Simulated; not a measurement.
**Ti_C in C (Fd-3m), charge 0**

One charge state (0) of a substitutional impurity in C (Fd-3m), run in a cell of 128 host atoms with 1 C taken out and 1 Ti put in.

Program: an electronic-structure code. Level of theory: plane-wave PAW DFT, PBEsol; relaxation and single points of a defect supercell. Results are calculated unless marked as measured.

### Step 1. The starting structure

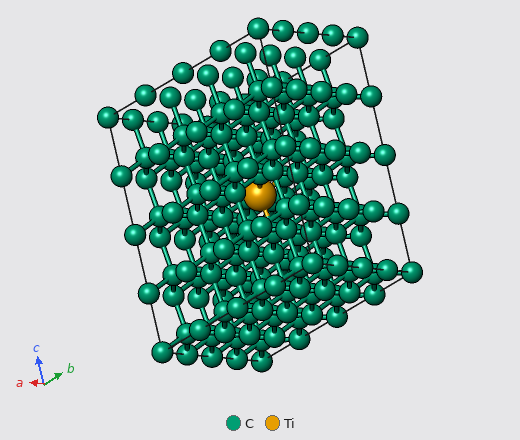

Start, viewed slightly off an axis; carbon teal, titanium orange. Bonds to atoms that aren't drawn are left out. Some periodic images of atoms are drawn too.

The cell holds 128 atoms: 127 C and 1 Ti. Cell: a = 10.052 Å, b = 10.052 Å, c = 10.052 Å, α = 60.0°, β = 60.0°, γ = 60.0°. It derives from C (space group Fd-3m). Nearest the centre at fractional (0.500, 0.500, 0.500): Ti85 at 0.00 Å, C86 at 1.54 Å, C54 at 1.54 Å, C78 at 1.54 Å, C84 at 1.54 Å, C53 at 2.51 Å, C55 at 2.51 Å, C83 at 2.51 Å.

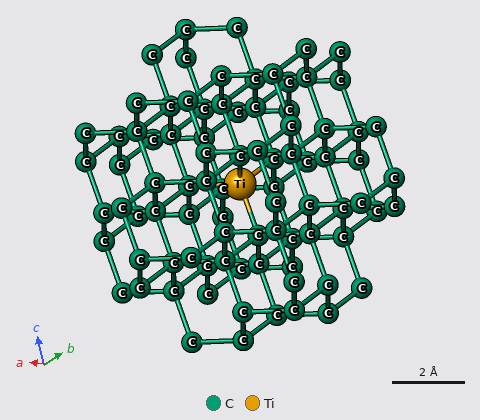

The atoms within 5 Å of the centre.

Screening for the image-charge correction: ε∞ = 5.87, ε0 = 5.87, from a response run on this crystal (DFPT, PBEsol) at that run's own cell.

The cell's shortest repeat is 10.1 Å.

### Step 2. Relaxing the atoms, PBEsol

Each atom starts 0.05 Å or so off its site in a random direction: a symmetric start keeps its symmetry, and would miss off-centre moves and Jahn–Teller distortions. Forces are taken at one point at (¼, ¼, ¼).

q0.relax/input.yaml reads:

```yaml
crystal:
  lattice:
    - [0.0, 1.77688093, 1.77688093]
    - [1.77688093, 0.0, 1.77688093]
    - [1.77688093, 1.77688093, 0.0]
  atoms:
    - { symbol: C, position: [0.0, 0.0, 0.0] }
    - { symbol: C, position: [0.25, 0.25, 0.25] }
  supercell: [4, 4, 4]
  defects: [{ substitution: { at: 84, symbol: Ti } }]
basis:
  ecutwfc: 420
  xc_grid: 2
hamiltonian:
  xc: pbesol
  pseudopotentials: { kind: paw, paw: { folder: soft_1 }, xc_functional: pbe }
kpoints:
  mp_grid: { grid: [1, 1, 1], shift: [0.25, 0.25, 0.25] }
scf:
  occupations: { method: fixed }
  max_iter: 100
output:
  forces: true
  charged_corrections: { epsilon: 5.87, static_epsilon: 5.87 }
relax:
  f_tol: 0.02
  max_steps: 80
  random_displacement: { amplitude: 0.05, seed: 9486 }
checkpoint:
  write: "../q0.relax.run"
  compress: false
  write_wavefunctions: true
  write_every: 100000
```

Launch:

```
> dft run input.yaml --threads 4 --pin off --max-ram 7536MiB --backend cpu --events-out ev --progress --plain --runs-dir out
```

Numbers of over 12 decimals in the logs are rounded to 6 here.

What it wrote:

```text
[... repeated set-up lines and file paths are left out, and long positions are rounded to six places ...]
Engine: dft, aarch64-unknown-linux-gnu
Pseudopotentials: kind: paw
Pseudopotential: C, paw, valence charge 4, recommended cutoff 420 eV (normal), soft_1/C.paw
Pseudopotential: Ti, paw, valence charge 12, recommended cutoff 420 eV (normal), soft_1/Ti.paw
Functional definition: PBEsol
  exchange = pbesol_x
  correlation = pbesol_c
Crystal: 128 atoms, lattice volume = 718.100 Å³
Basis set: ecut = 420 eV, 14163 PW (Γ), exchange–correlation on 144×144×144 points (8 copies of the dense FFT grid, shifted against one another)
Bands: 388, of which v1, the nominal top of the filled ones, is band 260 counted from 1 (259 counted from 0)
Symmetry: 1 space group operations
k-points: 1
Non-local potential: C, projectors of the file, l = 0: 2, l = 1: 2, l = 2: 1
Non-local potential: Ti, projectors of the file, l = 0: 3, l = 1: 2, l = 2: 3, l = 3: 1
PAW form: soft (Blöchl's): semilocal exchange-correlation on the pseudo side does not see the compensation charge
PAW frozen core: C, regenerated for the run's functional, and the local potential with it (the file was generated under x = pbe(κ = 0.804, μ = 0.219515), c = pbe(β = 0.066725))
PAW frozen core: Ti, regenerated for the run's functional, and the local potential with it (the file was generated under x = pbe(κ = 0.804, μ = 0.219515), c = pbe(β = 0.066725))
PAW one-centre angular grid: C, 110 points (default); XC on 64 Gauss nodes
PAW one-centre angular grid: Ti, 590 points (default); XC on 64 Gauss nodes
Initial density: superposition of atomic densities (chi_scale 0.1, normalization cell, long waves kept (reshape's long-wave potential 0.29 eV rms))
Initial wavefunctions: pseudopotential atomic-orbital guess
Functional: x = pbesol(κ = 0.804, μ = 0.123457), c = pbesol(β = 0.046)
SCF iter   1: F=—  HF=-33838.618858 eV  |F-HF|=—  |Δ(HF+E_count)|=         —  Δρ=1.78e-1  dr2=3.71e2  ethr=3.10e-3  ⟨swp⟩=4.0  Hψ=1306  notcnv=0  defer=126
preconditioner: auto → Resta (q_TF=auto, 2.585 Å⁻¹)  ε∞=4.4  [insulator: Δε(μ)=0.367 eV  Ē_g=16.971 eV  n_scr=180 (ndim 8)  ℏωp=31.4 eV  f_vac=0.000  ε∞_Penn≈4.4]
SCF iter   2: F=—  HF=-33792.959975 eV  |F-HF|=—  |Δ(HF+E_count)|=    4.57e1  Δρ=1.03e-1  dr2=7.01e1  ethr=3.10e-3  ⟨swp⟩=4.0  Hψ=941  notcnv=0  defer=123
SCF iter   3: F=—  HF=-33774.837251 eV  |F-HF|=—  |Δ(HF+E_count)|=    1.81e1  Δρ=5.18e-2  dr2=1.42e1  ethr=3.10e-3  ⟨swp⟩=4.0  Hψ=667  notcnv=0  defer=121
SCF iter   4: F=—  HF=-33770.508197 eV  |F-HF|=—  |Δ(HF+E_count)|=    4.33e0  Δρ=1.87e-2  dr2=3.68e0  ethr=2.73e-3  ⟨swp⟩=2.0  Hψ=658  notcnv=0  defer=126
SCF iter   5: F=—  HF=-33769.853611 eV  |F-HF|=—  |Δ(HF+E_count)|=   6.55e-1  Δρ=4.37e-3  dr2=1.66e-1  ethr=7.09e-4  ⟨swp⟩=3.0  Hψ=660  notcnv=0  defer=126
SCF iter   6: F=—  HF=-33769.820394 eV  |F-HF|=—  |Δ(HF+E_count)|=   3.32e-2  Δρ=1.75e-3  dr2=3.89e-2  ethr=3.18e-5  ⟨swp⟩=4.0  Hψ=541  notcnv=0  defer=126
SCF iter   7: F=—  HF=-33769.816426 eV  |F-HF|=—  |Δ(HF+E_count)|=   3.97e-3  Δρ=6.99e-4  dr2=4.42e-3  ethr=7.48e-6  ⟨swp⟩=4.0  Hψ=533  notcnv=0  defer=126
SCF iter   8: F=—  HF=-33769.814713 eV  |F-HF|=—  |Δ(HF+E_count)|=   1.71e-3  Δρ=1.09e-4  dr2=9.92e-5  ethr=8.50e-7  ⟨swp⟩=3.0  Hψ=654  notcnv=0  defer=126
SCF iter   9: F=-33769.814685 eV  HF=-33769.814691 eV  |F-HF|=6.49e-6  |Δ(HF+E_count)|=   2.15e-5  Δρ=2.22e-5  dr2=7.52e-6  ethr=1.92e-9  ⟨swp⟩=3.0  Hψ=1162  notcnv=0
SCF 1 converged in 9 iterations: F = -33769.814685 eV  dr2 = 7.52e-6
  greatest PAW one-centre occupation: 0.999 electrons in one spin orbital (limit 2), on the Ti atom at site 84 (counted from 0), in its partial waves of l = 1
relax step   1: F+E_penalty+E_count = -33769.81468471 eV  Δ(F+E_penalty+E_count) = +0.000e0 eV  max|allowed force component| = 1.411e1 eV/Å  Δτ_max = 0.0000 Å  (9 SCF iters, dr2 threshold 1.00e-5 eV, accepted)
[... the SCF cycles and remarks between the steps are left out from here to the last step ...]
relax step   2: F+E_penalty+E_count = -33783.88582320 eV  Δ(F+E_penalty+E_count) = -1.407e1 eV  max|allowed force component| = 6.658e0 eV/Å  Δτ_max = 0.1698 Å  (6 SCF iters, dr2 threshold 1.00e-4 eV, accepted)
relax step   3: F+E_penalty+E_count = -33787.74438574 eV  Δ(F+E_penalty+E_count) = -3.859e0 eV  max|allowed force component| = 9.273e-1 eV/Å  Δτ_max = 0.1410 Å  (6 SCF iters, dr2 threshold 1.00e-4 eV, accepted)
relax step   4: F+E_penalty+E_count = -33787.47334583 eV  Δ(F+E_penalty+E_count) = +2.710e-1 eV  max|allowed force component| = 2.384e0 eV/Å  Δτ_max = 0.2000 Å  (6 SCF iters, dr2 threshold 5.37e-5 eV, rejected (line search))
relax step   5: F+E_penalty+E_count = -33787.84235023 eV  Δ(F+E_penalty+E_count) = -9.796e-2 eV  max|allowed force component| = 2.607e-1 eV/Å  Δτ_max = 0.1000 Å  (7 SCF iters, accepted)
relax step   6: F+E_penalty+E_count = -33787.87010260 eV  Δ(F+E_penalty+E_count) = -2.775e-2 eV  max|allowed force component| = 4.009e-1 eV/Å  Δτ_max = 0.0958 Å  (6 SCF iters, dr2 threshold 4.25e-6 eV, accepted)
relax step   7: F+E_penalty+E_count = -33787.91375475 eV  Δ(F+E_penalty+E_count) = -4.365e-2 eV  max|allowed force component| = 9.540e-1 eV/Å  Δτ_max = 0.1457 Å  (6 SCF iters, dr2 threshold 1.27e-5 eV, accepted)
relax step   8: F+E_penalty+E_count = -33787.95468900 eV  Δ(F+E_penalty+E_count) = -4.093e-2 eV  max|allowed force component| = 1.432e0 eV/Å  Δτ_max = 0.2000 Å  (6 SCF iters, dr2 threshold 1.00e-4 eV, accepted)
relax step   9: F+E_penalty+E_count = -33788.03703614 eV  Δ(F+E_penalty+E_count) = -8.235e-2 eV  max|allowed force component| = 5.361e-1 eV/Å  Δτ_max = 0.1376 Å  (6 SCF iters, dr2 threshold 1.00e-4 eV, accepted)
relax step  10: F+E_penalty+E_count = -33788.07116931 eV  Δ(F+E_penalty+E_count) = -3.413e-2 eV  max|allowed force component| = 9.238e-2 eV/Å  Δτ_max = 0.0447 Å  (5 SCF iters, dr2 threshold 4.03e-5 eV, accepted)
relax step  11: F+E_penalty+E_count = -33788.07254103 eV  Δ(F+E_penalty+E_count) = -1.372e-3 eV  max|allowed force component| = 3.083e-2 eV/Å  Δτ_max = 0.0057 Å  (5 SCF iters, dr2 threshold 5.33e-7 eV, accepted)
SCF iter   1: F=—  HF=-33788.073399 eV  |F-HF|=—  |Δ(HF+E_count)|=         —  Δρ=1.41e-4  dr2=8.87e-5  ethr=2.08e-7  ⟨swp⟩=4.0  Hψ=731  notcnv=0  defer=126
SCF iter   2: F=—  HF=-33788.072670 eV  |F-HF|=—  |Δ(HF+E_count)|=   7.28e-4  Δρ=6.74e-5  dr2=1.70e-5  ethr=1.71e-8  ⟨swp⟩=2.0  Hψ=655  notcnv=0  defer=120
SCF iter   3: F=—  HF=-33788.072666 eV  |F-HF|=—  |Δ(HF+E_count)|=   4.33e-6  Δρ=2.88e-5  dr2=7.18e-6  ethr=3.26e-9  ⟨swp⟩=3.0  Hψ=531  notcnv=0  defer=120
SCF iter   4: F=—  HF=-33788.072664 eV  |F-HF|=—  |Δ(HF+E_count)|=   1.33e-6  Δρ=5.43e-6  dr2=1.04e-7  ethr=1.38e-9  ⟨swp⟩=3.0  Hψ=531  notcnv=0  defer=120
SCF iter   5: F=-33788.072664 eV  HF=-33788.072664 eV  |F-HF|=1.82e-10  |Δ(HF+E_count)|=   9.37e-9  Δρ=1.16e-6  dr2=4.93e-9  ethr=1.92e-11  ⟨swp⟩=4.0  Hψ=915  notcnv=0
SCF 12 converged in 5 iterations: F = -33788.072664 eV  dr2 = 4.93e-9
relax step  12: F+E_penalty+E_count = -33788.07266447 eV  Δ(F+E_penalty+E_count) = -1.234e-4 eV  max|allowed force component| = 4.396e-3 eV/Å  Δτ_max = 0.0011 Å  (5 SCF iters, accepted)
NSCF: frozen V_eff on 1 k-points
the band table was solved once a step of the walk had ended and its energy, with any forces and stress, was formed, with the checks that follow a solve (1777 applications of the Hamiltonian). They found nothing against the state; [...]
SCF converged after 5 iterations
Free energy (F): -33788.072664 eV
Harris-Foulkes:  -33788.072664 eV  (|F-HF|=1.82e-10)
Internal energy: -33788.072664 eV  (E = F + TS)
E sigma→0 (E₀):  -33788.072664 eV
Fermi energy:    13.966136 eV
--- Per-component energies (eV) ---
  E_band       = 2238.615570
  E_kinetic    = 11781.627898
  E_local      = -7909.045641  (includes V_loc(G=0)·N_el)
  E_nonlocal   = 2989.904996
  E_hartree    = 2094.042139
  E_xc         = -6157.317694
  E_vxc        = -7631.671855  (∫ρ·V_xc dr)
  E_paw        = -13229.656666  (= ΣΔE_a)
  E_vpaw       = -1180.286267  (= ΣTr[D̂ρ^β])
  E_aug_tail   = 0.002509  (compensation charges beyond the density's cutoff)
  E_ewald      = -23360.449352
  E_core_change = 2.819146  (= ΣΔE_core)
  E_smearing   = -0.000000  (= −TS)
  E_closure    = -0.000000  (closes the sum)
  Σ components = -33788.072664   (vs F -33788.072664, Δ=0.00e0)
--- Forces (eV/Å), atoms counted from 1 ---
  atom   1  C      0.00085300    -0.00118417    -0.00130193
  atom   2  C      0.00029720    -0.00022166     0.00006447
  [... 50 atoms left out ...]
  atom  53  C      0.00016249     0.00264068     0.00212756
  atom  54  C     -0.00289424    -0.00158091    -0.00320601
  atom  55  C      0.00047438     0.00054466    -0.00053489
  [... 5 atoms left out ...]
  atom  61  C      0.00038379    -0.00013176     0.00143012
  [... 16 atoms left out ...]
  atom  78  C     -0.00374187    -0.00287258    -0.00194420
  atom  79  C      0.00160593    -0.00051789     0.00029171
  [... 4 atoms left out ...]
  atom  84  C     -0.00356750     0.00034596    -0.00234190
  atom  85  Ti     0.00206521    -0.00094210    -0.00058745
  atom  86  C     -0.00439581    -0.00136755    -0.00236133
  atom  87  C      0.00183973     0.00206605     0.00019867
  [... 41 atoms left out ...]
  max |Σ_I F_I| component: 1.35e-5 eV/Å
--- Band table (eV) ---
  k-point 0: bands = ["-40.5104", "-17.3674", "-17.3672", "-17.3424", [... 380 left out ...] "24.5575", "24.5936", "24.5937", "24.6749"]
--- Relaxed structure (12 steps of the walk, 11 accepted, 0 SCFs on fresh bases) ---
  F+E_penalty+E_count = -33788.07266447 eV   max|allowed force component| = 4.396e-3 eV/Å
  atoms:
    - { symbol: C, position: [0.000157, 0.000124, 0.000285] }
    - { symbol: C, position: [0.062695, 0.062667, 0.062827] }
    [... 50 atoms left out ...]
    - { symbol: C, position: [0.241943, 0.503350, 0.503504] }
    - { symbol: C, position: [0.272286, 0.580612, 0.580764] }
    - { symbol: C, position: [0.242722, 0.501627, 0.756634] }
    [... 5 atoms left out ...]
    - { symbol: C, position: [0.242718, 0.756478, 0.501785] }
    [... 16 atoms left out ...]
    - { symbol: C, position: [0.580638, 0.272248, 0.580778] }
    - { symbol: C, position: [0.501656, 0.242686, 0.756643] }
    [... 4 atoms left out ...]
    - { symbol: C, position: [0.580635, 0.580618, 0.272405] }
    - { symbol: Ti, position: [0.479918, 0.479875, 0.480035] }
    - { symbol: C, position: [0.563886, 0.563865, 0.564023] }
    - { symbol: C, position: [0.499767, 0.499739, 0.749043] }
    [... 41 atoms left out ...]
```

It took 2.5 min on 4 threads of Arm Neoverse V2, shared host; peak memory 1.9 GiB.

Step by step:

```csv
step,energy less that of the first step (eV),largest force component (eV/Å)
1,0.0000,14.1073
2,-14.0711,6.6585
3,-17.9297,0.9273
4,-17.6587,2.3842
5,-18.0277,0.2607
6,-18.0554,0.4009
7,-18.0991,0.9540
8,-18.1400,1.4316
9,-18.2224,0.5361
10,-18.2565,0.0924
11,-18.2579,0.0308
12,-18.2580,0.0044
```

Relaxation step 4 was tried and not accepted.

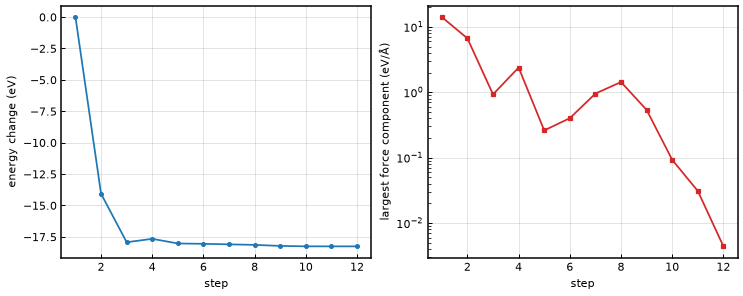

Energy and largest force along the relaxation.

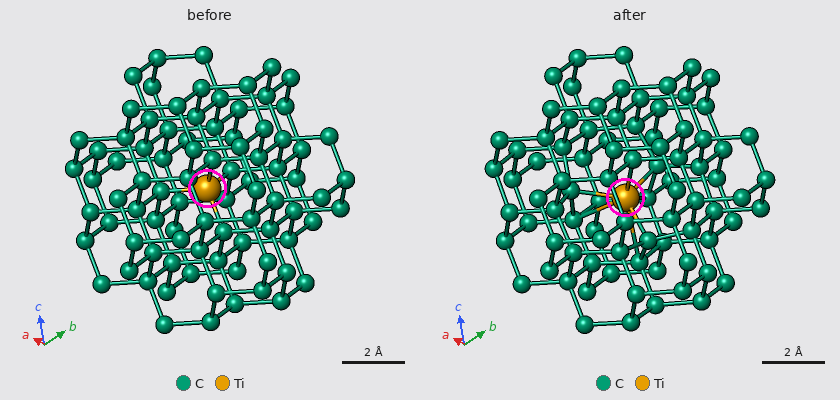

Before and after: the atoms that start within 5 Å of the centre. Ti85, which moves most, is ringed if it is among them.

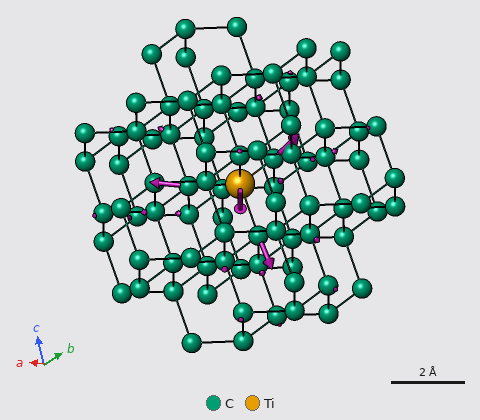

Displacements in the relaxation from the typed sites near the centre, exaggerated; the longest in the cell stands for 0.49 Å.

The atoms that moved most (Å, from the sites as typed, ahead of the random displacement):

```csv
atom,dx,dy,dz,length
Ti85,-0.285,-0.284,-0.284,0.493
C84,-0.156,-0.156,0.259,0.340
C78,-0.156,0.259,-0.156,0.340
C54,0.259,-0.156,-0.156,0.340
C79,-0.004,0.059,-0.039,0.071
C91,-0.004,-0.039,0.059,0.071
C109,-0.039,0.059,-0.004,0.071
C61,0.059,-0.039,-0.004,0.071
```

The largest force component ends at 0.0044 eV/Å, within the tolerance of 0.02 eV/Å. The energy fell by 18.26 eV, counted from the randomly displaced start.

Neighbours of Ti85 at the end:

```csv
atom,distance (Å)
C78,1.790
C84,1.790
C54,1.790
C86,2.068
C83,2.182
C77,2.182
C53,2.182
C76,2.523
C46,2.523
C52,2.523
```

(Continued in part 2 of 2.)

[Logs are printed without paths, hosts, clocks, repeated set-up lines and the standing remarks that a program may print on its own settings, such as how far it seeks lower states.]

[Hosts, paths, dates, database ids (printed as entryN), source tags and the programs' standing remarks are cut or masked in the printed files.]

[A defect's name tells the site on which it was built; relaxed atoms can leave that site.]

[For some hosts the program warned that the k-mesh of the response run may be too coarse for force constants and the static dielectric constant; such warnings are not shown here.]
